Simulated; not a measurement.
**ZnSe: field-gradient calculation**

System: ZnSe (I-4m2, 2 atoms in the cell).
Method: DFT, PBE, PAW with the program's default frozen-core files, scalar-relativistic, no spin polarisation.

The structure derives from an entry of the Crystallography Open Database. It belongs to a series of runs on one base structure; here: zz strain of +1 %, PAW files. Figures and captions count atoms from 1; the log counts them from 0 in places.

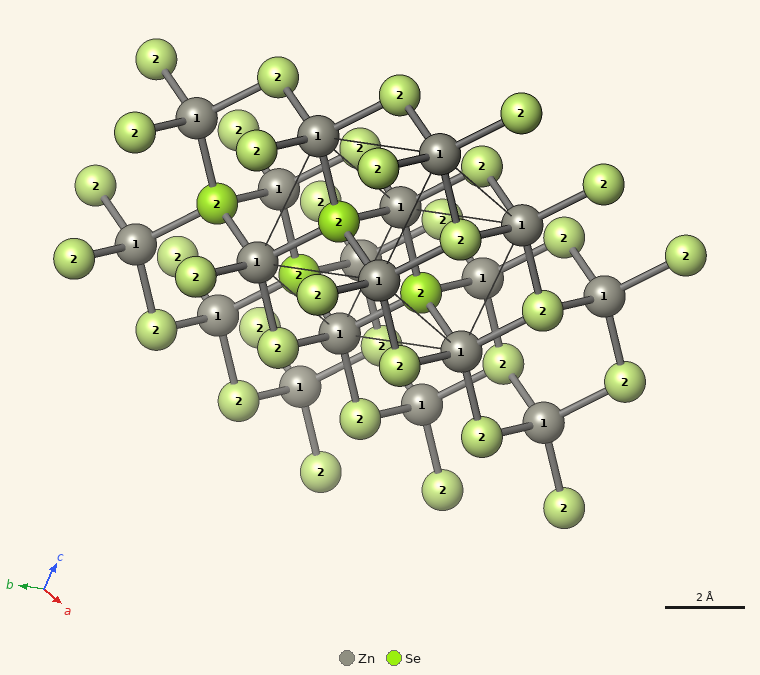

Fig. 1: The structure (ball-and-stick view of the reduced cell, repeated 2 × 2 × 1, seen at an oblique angle; neighbours outside the cell are drawn fainter; atoms are numbered from 1 in the order of the input). Near neighbours in the crystal (not all of them lie inside the picture): Zn has 4 Se at 2.46 Å; Se has 4 Zn at 2.46 Å.

**Input**
```yaml
crystal:
  lattice:
    - [0.0, 2.8338, 2.862138]
    - [2.8338, 0.0, 2.862138]
    - [2.8338, 2.8338, 0.0]
  atoms:
    - { symbol: Zn, position: [0.0, 0.0, 0.0] }
    - { symbol: Se, position: [0.75, 0.75, 0.75] }
kpoints:
  mp_grid: { grid: [8, 8, 8] }
scf:
  occupations: { method: fermi_dirac, width: 0.03 }
hamiltonian:
  xc: pbe
  pseudopotentials: { kind: paw }
output:
  forces: true
  stress: true
  eigenvalues: true
  efg: { contact_densities: true }
  write_density: true
  write_potential: true
  elf: true
  volumetric_format: npy
```

Run on 1 thread of Arm Neoverse V2, 112 GiB of memory available, shared host.

Command:
```bash
dft run input.yaml --threads 1 --pin off --max-ram 3072MiB --backend cpu --events-out ev --progress --plain --runs-dir out
```

**Output**
```
Engine: dft, aarch64-unknown-linux-gnu
Pseudopotentials: kind: paw
Pseudopotential: Zn, paw, valence charge 12, recommended cutoff 420 eV (normal), Zn.paw
Pseudopotential: Se, paw, valence charge 16, recommended cutoff 420 eV (normal), Se.paw
Functional definition: PBE
  parameter kappa = 0.804
  parameter beta = 0.06672455060314922
  exchange = pbe_x(kappa = kappa, mu = beta*pi^2/3)
  correlation = pbe_c(beta = beta)
Crystal: 2 atoms, lattice volume = 45.968 Å³
Basis set: ecut = 420 eV, 909 PW (Γ), exchange–correlation on 54×54×54 points (8 copies of the dense FFT grid, shifted against one another)
Bands: 18, of which v1, the nominal top of the filled ones, is band 14 counted from 1 (13 counted from 0)
Symmetry: 8 space group operations
Space group: I-4m2 (ITA 119), of the structure as read, at distance tolerance 3.6e-5 Å
k-points: 59 of 512 (time reversal used)
Non-local potential: Zn, projectors of the file, l = 0: 2, l = 1: 2, l = 2: 3, l = 3: 1
Non-local potential: Se, projectors of the file, l = 0: 2, l = 1: 2, l = 2: 3, l = 3: 1
PAW form: soft (Blöchl's): semilocal exchange-correlation on the pseudo side does not see the compensation charge
PAW one-centre angular grid: Zn, 590 points (default); XC on 64 Gauss nodes
PAW one-centre angular grid: Se, 590 points (default); XC on 64 Gauss nodes
Initial density: superposition of atomic densities (neutral atoms: chi_scale 0, normalization atom), corrected by the library's trained network
Initial wavefunctions: pseudopotential atomic-orbital guess
Functional: x = pbe(κ = 0.804, μ = 0.2195149727645171), c = pbe(β = 0.06672455060314922)
SCF iter   1: F=—  HF=-8789.531161 eV  |F-HF|=—  |Δ(HF+E_count)|=         —  Δρ=7.91e-4  dr2=4.36e-4  ethr=1.77e-3  ⟨swp⟩=5.9  Hψ=5424  notcnv=0
preconditioner: auto → none  [insulator: Δε(μ)=1.228 eV  Ē_g=11.869 eV  σ=0.030 eV  W_gap=1.00  n_scr=14 (ndim 8)  ℏωp=23.2 eV  f_vac=0.124  D(μ)=0.00/eV (n_scr^D=0)  ε∞_Penn≈4.8]
SCF iter   2: F=—  HF=-8789.530955 eV  |F-HF|=—  |Δ(HF+E_count)|=   2.06e-4  Δρ=3.97e-4  dr2=3.85e-5  ethr=1.56e-6  ⟨swp⟩=2.1  Hψ=2391  notcnv=0
SCF iter   3: F=—  HF=-8789.530971 eV  |F-HF|=—  |Δ(HF+E_count)|=   1.63e-5  Δρ=1.74e-4  dr2=7.80e-6  ethr=1.37e-7  ⟨swp⟩=2.0  Hψ=1633  notcnv=0
SCF iter   4: F=—  HF=-8789.530973 eV  |F-HF|=—  |Δ(HF+E_count)|=   1.85e-6  Δρ=7.74e-5  dr2=1.07e-6  ethr=2.78e-8  ⟨swp⟩=2.0  Hψ=1534  notcnv=0
SCF iter   5: F=—  HF=-8789.530977 eV  |F-HF|=—  |Δ(HF+E_count)|=   3.99e-6  Δρ=1.63e-5  dr2=2.05e-7  ethr=3.83e-9  ⟨swp⟩=2.0  Hψ=1888  notcnv=0
SCF iter   6: F=-8789.530977 eV  HF=-8789.530977 eV  |F-HF|=4.51e-9  |Δ(HF+E_count)|=   5.88e-8  Δρ=3.97e-6  dr2=6.63e-9  ethr=3.57e-10  ⟨swp⟩=9.3  Hψ=8443  notcnv=0
SCF 1 converged in 6 iterations: F = -8789.530977 eV  dr2 = 6.63e-9
  Residual-converged pass: ⟨swp⟩=1.1  Hψ=1302  notcnv=0  max |occ|·‖R‖ = 7.1e-9 eV (tolerance 1.0e-8 eV)  dr2=6.63e-9  dr2_onsite=8.30e-9  max |Δocc| = 2.7e-19
  greatest PAW one-centre occupation: 1.000 electrons in one spin orbital (limit 2), on the Se atom at site 1 (counted from 0), in its partial waves of l = 2
SCF converged after 6 iterations
Free energy (F): -8789.530977 eV
Harris-Foulkes:  -8789.530977 eV  (|F-HF|=4.51e-9)
Internal energy: -8789.530977 eV  (E = F + TS)
E sigma→0 (E₀):  -8789.530977 eV
Fermi energy:    7.285832 eV
--- Per-component energies (eV) ---
  E_band       = -384.454579
  E_kinetic    = 249.903775
  E_local      = -4405.784725  (includes V_loc(G=0)·N_el)
  E_nonlocal   = 18.452443
  E_hartree    = 2040.704075
  E_xc         = -241.372858
  E_vxc        = -150.116503  (∫ρ·V_xc dr)
  E_paw        = -3739.460248  (= ΣΔE_a)
  E_vpaw       = -178.317895  (= ΣTr[D̂ρ^β])
  E_aug_tail   = -0.000929  (compensation charges beyond the density's cutoff)
  E_ewald      = -2711.972510
  E_smearing   = -0.000000  (= −TS)
  E_closure    = 0.000000  (closes the sum)
  Σ components = -8789.530977   (vs F -8789.530977, Δ=0.00e0)
--- Forces (eV/Å), atoms counted from 1 ---
  atom   1  Zn    -0.00000000     0.00000000    -0.00000000
  atom   2  Se     0.00000000     0.00000000     0.00000000
  max |Σ_I F_I| component: 8.33e-17 eV/Å
--- Stress (GPa, compression-positive) ---
        1.574567      -0.000000      -0.000000
        0.000000       1.574567       0.000000
        0.000000       0.000000       1.228355
  P = ⅓ Tr σ = 1.4592 GPa (14.592 kbar)
--- PAW observables at the nuclei: V_zz in 10²¹ V/m², potentials from the cell's mean, atoms counted from 1 ---
  atom   1  Zn V_zz =    -0.162034   η = 0.0000   by run symmetry: allowed
            electrostatic potential = -3941.817963 V   contact ρ = 166606.583817 e/Å³
  atom   2  Se V_zz =    +0.437373   η = 0.0000   by run symmetry: allowed
            electrostatic potential = -4709.432712 V   contact ρ = 262873.708854 e/Å³
--- Band table (eV; the first three rows and the last of 59) ---
  k-point 0: bands = ["-40.1874", "-40.1874", "-40.1858", "-40.1836", "-40.1816", "-6.5559", "0.1364", "0.1408", "0.1408", "0.5007", "0.5022", "6.6180", "6.6549", "6.6549", "7.8906", "12.4556", "12.4556", "12.4597"]
  k-point 1: bands = ["-40.1874", "-40.1874", "-40.1857", "-40.1836", "-40.1816", "-6.4571", "0.1462", "0.1538", "0.1565", "0.4996", "0.5006", "5.3326", "6.4785", "6.5088", "8.8790", "12.3872", "12.7073", "12.7087"]
  k-point 2: bands = ["-40.1873", "-40.1873", "-40.1857", "-40.1836", "-40.1815", "-6.2011", "0.1866", "0.1910", "0.2034", "0.5014", "0.5017", "3.6243", "6.1532", "6.1959", "9.3645", "13.0506", "13.0996", "13.1932"]
  k-point 58: bands = ["-40.1870", "-40.1870", "-40.1859", "-40.1837", "-40.1814", "-5.5321", "0.1779", "0.3875", "0.3875", "0.5474", "0.6687", "1.8989", "4.5287", "4.5287", "9.6844", "10.1704", "17.2344", "17.8307"]
```

**File rho_z.tsv**
```
# z_ang	rho[e/angstrom^3]
# format = dft-planar-average/11
# lattice	0.000000000	2.833800000	2.862138000
# lattice	2.833800000	0.000000000	2.862138000
# lattice	2.833800000	2.833800000	0.000000000
# sites	2
# site	30	0.000000000	0.000000000	0.000000000
# site	34	4.250700000	4.250700000	4.293207000
0.000000	1.285522e0
0.148430	1.106867e0
0.296859	7.686921e-1
0.445289	4.659334e-1
0.593718	2.788839e-1
0.742148	1.807331e-1
0.890577	1.290137e-1
1.039007	1.004417e-1
1.187437	8.661065e-2
1.335866	8.350648e-2
1.484296	8.827471e-2
1.632725	1.003474e-1
1.781155	1.198086e-1
1.929584	1.466560e-1
2.078014	1.845250e-1
2.226444	2.472263e-1
2.374873	3.618780e-1
2.523303	5.662930e-1
2.671732	8.802791e-1
2.820162	1.236058e0
2.968591	1.462633e0
3.117021	1.425284e0
3.265451	1.181662e0
3.413880	9.335107e-1
3.562310	8.509855e-1
3.710739	9.768937e-1
3.859169	1.197577e0
```

**File v_z.tsv**
```
# z_ang	v_es[eV]	v_tot[eV]
# format = dft-planar-average/11
# xc	pbe
# density_cutoff_ev	1680
# datasets	Zn=:simpson_from_first_knot:soft	Se=:simpson_from_first_knot:soft
# lattice	0.000000000	2.833800000	2.862138000
# lattice	2.833800000	0.000000000	2.862138000
# lattice	2.833800000	2.833800000	0.000000000
# sites	2
# site	30	0.000000000	0.000000000	0.000000000
# site	34	4.250700000	4.250700000	4.293207000
0.000000	4.580702e-1	-1.104496e1
0.148430	1.585604e0	-9.400890e0
0.296859	2.752321e0	-7.561461e0
0.445289	3.934082e0	-5.579704e0
0.593718	5.186145e0	-3.441247e0
0.742148	6.479410e0	-1.276458e0
0.890577	7.759637e0	7.393291e-1
1.039007	8.884770e0	2.339379e0
1.187437	9.655629e0	3.306225e0
1.335866	1.002685e1	3.738661e0
1.484296	1.015161e1	3.830156e0
1.632725	1.006076e1	3.528760e0
1.781155	9.656457e0	2.765411e0
1.929584	8.834798e0	1.494297e0
2.078014	7.742621e0	-1.198501e-1
2.226444	6.708230e0	-1.709665e0
2.374873	5.910212e0	-3.088046e0
2.523303	5.306555e0	-4.289366e0
2.671732	4.808206e0	-5.363591e0
2.820162	4.280720e0	-6.405851e0
2.968591	3.507131e0	-7.585485e0
3.117021	2.492710e0	-8.909854e0
3.265451	1.425611e0	-1.024877e1
3.413880	4.669707e-1	-1.142611e1
3.562310	-2.625168e-1	-1.227002e1
3.710739	-5.943787e-1	-1.258801e1
3.859169	-3.540927e-1	-1.218849e1
```

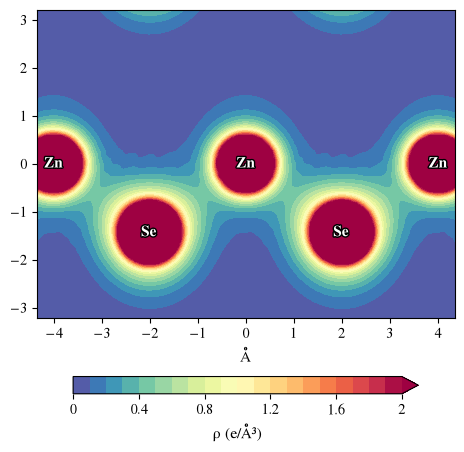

Fig. 2: Valence electron density on the (010) plane of the conventional cell. The section cuts through Zn and Se sites. Zn–Se (2.46 Å): ρ at the midpoint is about 0.46 e/Å³. Away from the nuclei the density in this plane falls to 0.01 e/Å³ at its lowest. Core electrons are frozen (PAW), so the fields are smoothed inside the atomic spheres.

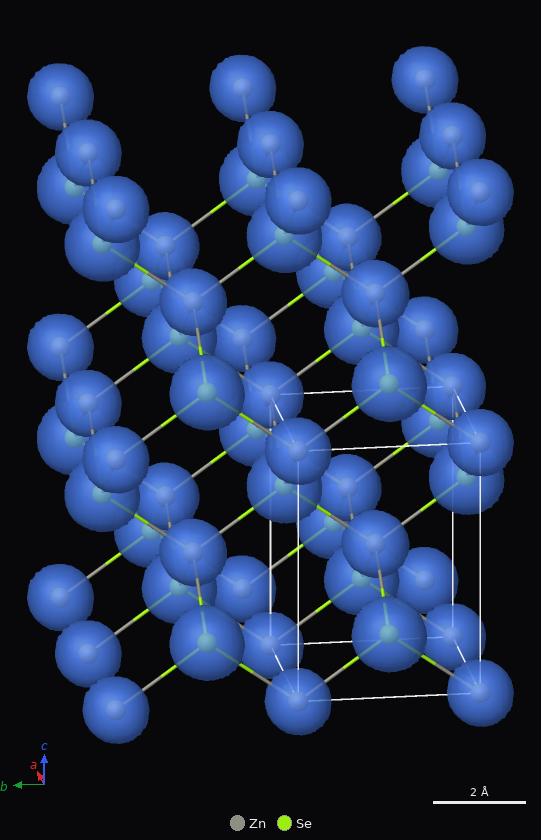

Fig. 3: Isosurface of the valence pseudo-density at 1 e/Å³ (blue), seen at an oblique angle. Sticks mark near contacts. The outline is the cell set on symmetry axes. At this value the density breaks into separate islands; it holds about 70 % of the electrons treated as valence. It is pinched off along the Zn–Se (2.46 Å) contacts. On the grid the lowest density along these lines, outside the cores, is 0.42 e/Å³ (Zn–Se, 2.46 Å).

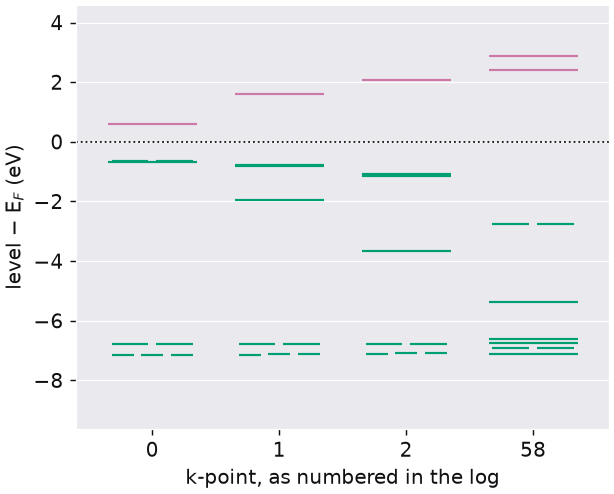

Fig. 4: Kohn–Sham levels near the Fermi level (dotted) at the few k-points that the log prints; levels within 0.02 eV of each other stand side by side. Among these points the highest filled and lowest empty levels are 1.24 eV apart, which is the gap on the mesh.

**Results in brief**

```json
{"quantity": "outcome", "value": "converged"}
{"quantity": "space group (tolerance 0.01 Å)", "value": "I-4m2 (119)"}
{"quantity": "electrons treated", "value": "28"}
{"quantity": "free energy", "value": "−8789.5310 eV"}
{"quantity": "Fermi energy", "value": "7.286 eV"}
{"quantity": "gap on the k-point mesh", "value": "1.24 eV"}
{"quantity": "pressure", "value": "1.46 GPa"}
{"quantity": "field gradient V_zz (10²¹ V/m²)", "value": "Zn −0.16, Se 0.44"}
{"quantity": "largest force (length of the vector)", "value": "under 0.001 eV/Å"}
{"quantity": "wall time", "value": "7.9 s"}
{"quantity": "peak memory", "value": "0.4 GiB"}
```
